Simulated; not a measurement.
## Single-point calculation, with input and output: CH6ClSSi (charge −1)

System: CH6ClSSi, charge −1.
Method: RKS PBE0-D4/def2-TZVPPD.

The geometry is the reactant side of a reaction. The reaction was set up to form C2–S4 and to break Cl1–C2 (atoms counted from 1 in the order of the input); sticks are drawn by distance alone. The geometry comes from this level: PBE0-D4/def2-TZVPD.

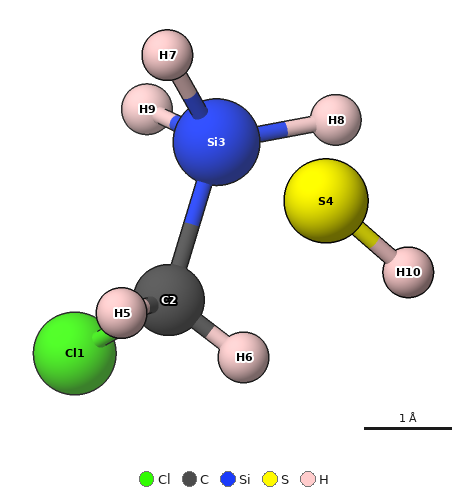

*The input geometry (ball-and-stick view, seen at a tilt; atoms are numbered from 1 in the order of the input).*

Summary:

- outcome: converged
- total energy: −32360.9546 eV
- mean-field energy: −32360.7148 eV
- dispersion energy: −0.2398 eV
- SCF solution under orbital rotations: stable
- HOMO: −1.56 eV
- LUMO: 3.26 eV
- hardware: 8 threads of Arm Neoverse V2, 23 GiB of memory available, shared host
- wall time: 2.6 s (CPU time 18 s)
- peak memory: 0.89 GiB

The input:
```yaml
crystal:
  periodic: [false, false, false]
  atoms:
    - {symbol: Cl, position_ang: [-1.073171, -1.770754, -1.778335]}
    - {symbol: C, position_ang: [-0.833301, -0.574406, -0.417274]}
    - {symbol: Si, position_ang: [0.859133, 0.306686, -0.382612]}
    - {symbol: S, position_ang: [-0.279995, 1.391138, 1.783013]}
    - {symbol: H, position_ang: [-1.637099, 0.152666, -0.505446]}
    - {symbol: H, position_ang: [-0.994756, -1.133220, 0.501556]}
    - {symbol: H, position_ang: [0.916792, 1.756321, -0.733554]}
    - {symbol: H, position_ang: [1.873284, -0.195506, 0.587741]}
    - {symbol: H, position_ang: [1.451440, -0.271008, -1.674364]}
    - {symbol: H, position_ang: [-0.282328, 0.337983, 2.619274]}
basis:
  gaussian: {orbitals: "def2-TZVPPD.json"}
total_charge: -1
hamiltonian: {xc: pbe0, dispersion: d4}
output: {orbitals: {seedname: orbitals}}
```

Launched with:
```bash
dft run in.yaml --threads 8 --pin off --events-out ev --progress --plain --max-ram 19148MiB
```

The program's output:
```
Functional definition: PBE0
  name "PBE0"
  cite "Adamo & Barone, J. Chem. Phys. 110, 6158 (1999) doi:10.1063/1.478522"
  cite "Perdew, Burke & Ernzerhof, Phys. Rev. Lett. 77, 3865 (1996) doi:10.1103/PhysRevLett.77.3865"
  parent pbe
  parameter a = 0.25
  parameter kappa = 0.804
  parameter beta = 0.06672455060314922
  exchange = (1 - a)*pbe_x(kappa = kappa, mu = beta*pi^2/3) + a*exact_x
  correlation = pbe_c(beta = beta)
1540 factors; their error is unknown
mean field evaluation 1: about -32358.7426 eV, gradient 2.7e1 eV
mean field evaluation 2: about -32358.2349 eV, gradient 3.1e1 eV
mean field evaluation 4: about -32360.6394 eV, gradient 1.4e0 eV
mean field evaluation 8: about -32360.6447 eV, gradient 2.8e-2 eV
mean field evaluation 16: about -32360.7148 eV, gradient 6.5e-5 eV
mean field -32360.71477630 eV, -1189.2343331487 hartree, gradient 6.5e-5 eV, S^2 0.000000; 0 other end points of the search recorded, 0 dependent functions left out
reference -32360.71483166 eV, -1189.2343351833 hartree; 30, 30 occupied and 259, 259 virtual orbitals, 1540 factors
Total energy: -32360.95461861 eV, -1189.2431471911 hartree
```

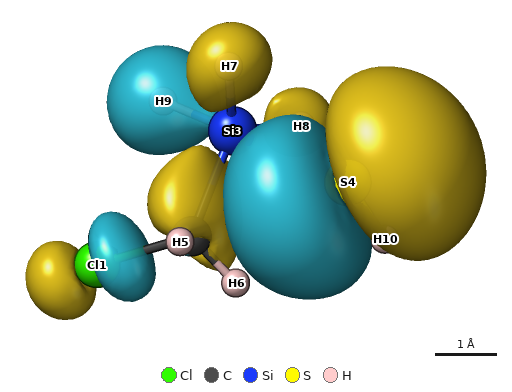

*One frontier orbital at ±0.06 Å⁻³ᐟ² (yellow and cyan are the two phases), seen at a tilt.*

The HOMO−1, at −1.75 eV.

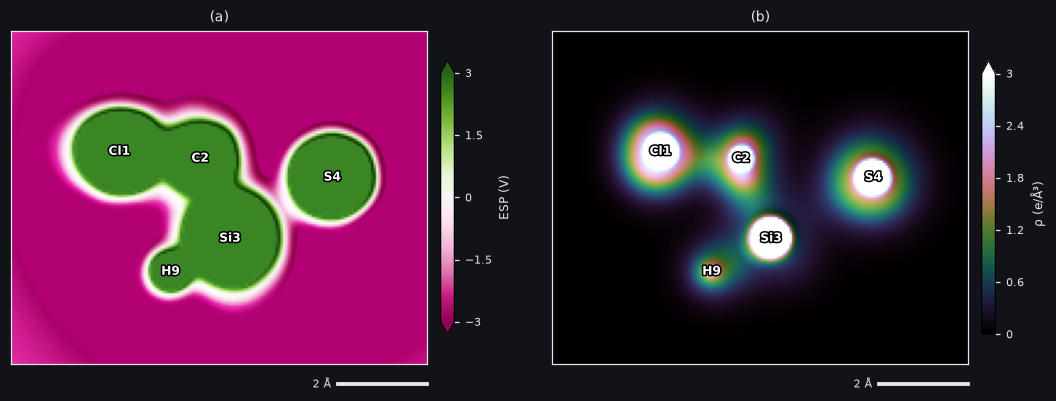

*(a) molecular electrostatic potential; (b) electron density on the plane of atoms C2, Si3 and H9.*

Atoms in the plane: Cl, C, Si, S and H. C–Si (1.91 Å): ρ is about 0.91 e/Å³ halfway.

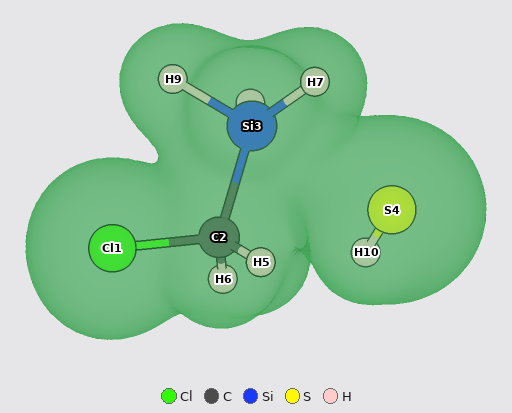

*Isosurface of the total electron density at 0.1 e/Å³ (green), seen at an oblique angle.*

At this value the surface is in one piece. On the grid the lowest density along these lines, outside the cores, is 0.27 e/Å³ (Si···S, 2.68 Å), 1.1 e/Å³ (C–Cl, 1.83 Å), 0.76 e/Å³ (C–Si, 1.91 Å) and 1.9 e/Å³ (C–H, 1.09 Å).

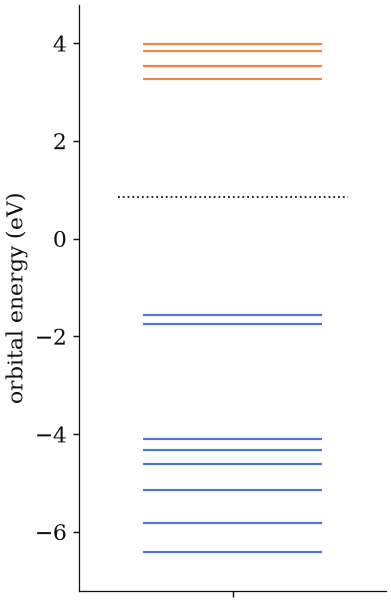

*Orbital energies near the frontier; the dotted line parts filled from empty levels, and levels within 0.02 eV of each other stand side by side.*

Highest filled −1.56 eV, lowest empty 3.26 eV, 4.82 eV apart.
